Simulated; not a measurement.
Single-point calculation of AlLiNH2

AlLiNH2, multiplicity 2, computed with UKS PBE-D4/def2-TZVPP.

The geometry comes from this level: PBE0-D4/def2-TZVP.

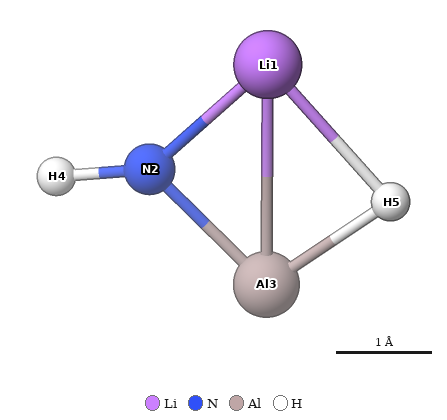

*The structure (ball-and-stick view, seen at a tilt; atoms are numbered from 1 in the order of the input). Sticks mark near contacts.*

Bond lengths as drawn: Al–H 1.68 Å, Al–Li 2.49 Å, Al–N 1.74 Å, H–Li 1.96 Å, H–N 1.01 Å and Li–N 1.80 Å.

Input file:
```yaml
crystal:
  periodic: [false, false, false]
  atoms:
    - {symbol: Li, position_ang: [-1.813943, -1.531673, 0.792221]}
    - {symbol: N, position_ang: [-0.394557, -0.856930, -0.077454]}
    - {symbol: Al, position_ang: [-0.579802, 0.626147, 0.816587]}
    - {symbol: H, position_ang: [0.303938, -1.066861, -0.774183]}
    - {symbol: H, position_ang: [-1.918839, 0.186942, 1.733531]}
basis:
  gaussian: {orbitals: def2-TZVPP}
magnetization: {spin_polarized: true, initial_magnetization: 1}
hamiltonian: {xc: pbe, dispersion: d4}
```

Hardware: 2 threads of Intel Xeon, 11 GiB of memory available, shared host.

Command:
```bash
dft run in.yaml --threads 2 --pin off --events-out ev --progress --plain --max-ram 4352MiB
```

Output:
```
Functional definition: PBE
  name "PBE"
  cite "Perdew, Burke & Ernzerhof, Phys. Rev. Lett. 77, 3865 (1996) doi:10.1103/PhysRevLett.77.3865"
  parent pbe
  parameter kappa = 0.804
  parameter beta = 0.06672455060314922
  exchange = pbe_x(kappa = kappa, mu = beta*pi^2/3)
  correlation = pbe_c(beta = beta)
687 factors; their error is unknown
mean field evaluation 1: about -8300.3848 eV, gradient 6.6e1 eV
mean field evaluation 2: about -8140.2938 eV, gradient 1.1e2 eV
mean field evaluation 4: about -8317.5649 eV, gradient 1.5e1 eV
mean field evaluation 8: about -8318.8675 eV, gradient 2.1e-1 eV
mean field evaluation 16: about -8318.8608 eV, gradient 6.7e-4 eV
mean field -8318.86082379 eV, -305.7124965478 hartree, gradient 2.4e-5 eV, S^2 0.753189; 0 other end points of the search recorded, 0 dependent functions left out
reference -8318.86086964 eV, -305.7124982328 hartree; 13, 12 occupied and 107, 108 virtual orbitals, 687 factors
Total energy: -8318.93188789 eV, -305.7151081054 hartree
```

Key numbers:

```csv
quantity,value
outcome,converged
total energy,−8318.9319 eV
mean-field energy,−8318.8609 eV
dispersion energy,−0.0710 eV
⟨S²⟩,0.753
SCF solution under orbital rotations,stable
wall time,1.8 s (CPU time 3.2 s)
peak memory,0.21 GiB
```
